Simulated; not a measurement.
CrN

```
CELL_PARAMETERS angstrom
2.91262 0.00000 0.00000
0.00000 2.91262 0.00000
0.00000 0.00000 4.10690
ATOMIC_POSITIONS crystal
Cr 0.50000 0.00000 0.26988
Cr 0.00000 0.50000 0.73012
N 0.00000 0.50000 0.23500
N 0.50000 0.00000 0.76500
```

Space group P4/nmm; a structure from a database of computed crystals, not necessarily the ambient phase; the SCF solution may not be the lowest one; the program warned that another magnetic order may lie lower; spin-polarised.

Computed with Kohn-Sham DFT of a periodic cell, PBE, built-in PAW.

In a PAW calculation such maps are meaningful between the atoms, not at the nuclei.

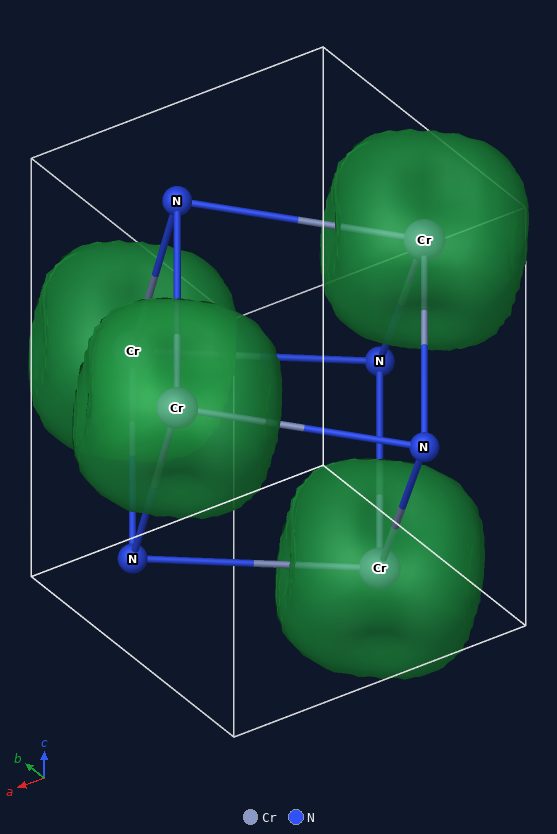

Figure 1. Isosurface of the spin density (up minus down) at +0.15 e/Å³ (green), seen at an oblique angle. Sticks mark near contacts.

Q: Where is the spin, and how is it ordered?

A: The spin density sits on Cr: +1.9 μB (×2) in one cell of 4 atoms: parallel moments (a ferromagnetic arrangement) in this solution. The cell of the calculation (4 atoms) carries 4.4 μB of net spin moment.

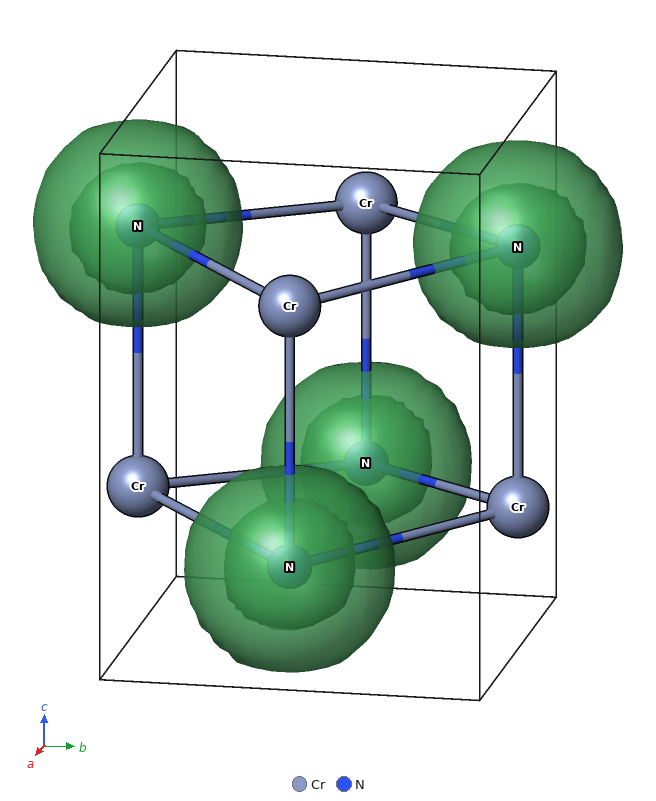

Figure 2. Isosurface of the electron localisation function at 0.75 (green), seen slightly off an axis. Only the valence region is drawn (cores and ρ < 0.01 e/Å³ removed). Sticks mark near contacts.

Q: Describe the localisation domains.

A: The surface consists of two regions wrapped around N (the valence shell of each), counted in one cell of 4 atoms. Any copies at cell faces, edges or corners count once. Along the contacts the grid gives the following. Cr–N (2.03 Å): the ELF peaks at about 0.80 in the valence shell of N, 0.6 Å from its nucleus, and is about 0.20 at the midpoint (no shared electron pair shows on this line). Cr–N (2.07 Å): the ELF peaks at about 0.85 in the valence shell of N, 0.6 Å from its nucleus, and is about 0.25 at the midpoint: no shared electron pair shows on this line.

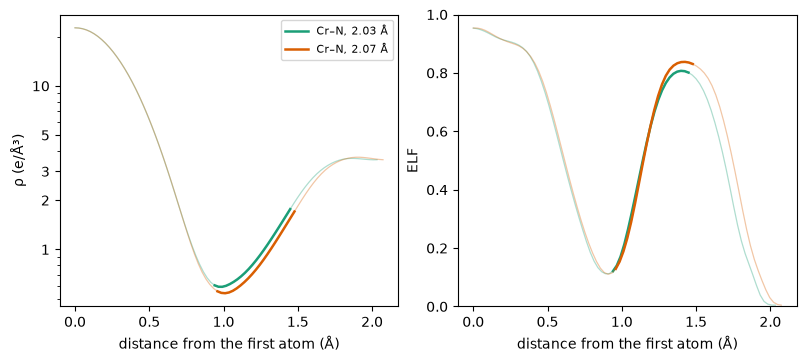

Figure 3. Valence electron density and electron localisation function along straight lines between neighbouring atoms. Thin, pale parts lie inside the atomic spheres.

Q: Compare the contacts.

A: Cr–N (2.03 Å): ρ is about 0.6 e/Å³ halfway; the ELF peaks at about 0.80 in the valence shell of N, 0.6 Å from its nucleus, and is about 0.20 at the midpoint: no shared electron pair shows on this line.
Cr–N (2.07 Å): the density is about 0.55 e/Å³ at the midpoint; the ELF peaks at about 0.85 in the valence shell of N, 0.6 Å from its nucleus, and is about 0.25 at the midpoint (no localised pair shows between them).

Run time: the PBE single point behind this (4 atoms in its input) took 5.5 s on 2 threads of Arm Neoverse V1, with a peak memory of 0.4 GiB. The command was `dft run input.yaml --threads 2 --pin off --max-ram 5120MiB --backend cpu --events-out ev --progress --plain --runs-dir out`. The host was shared, and the program was a development build.
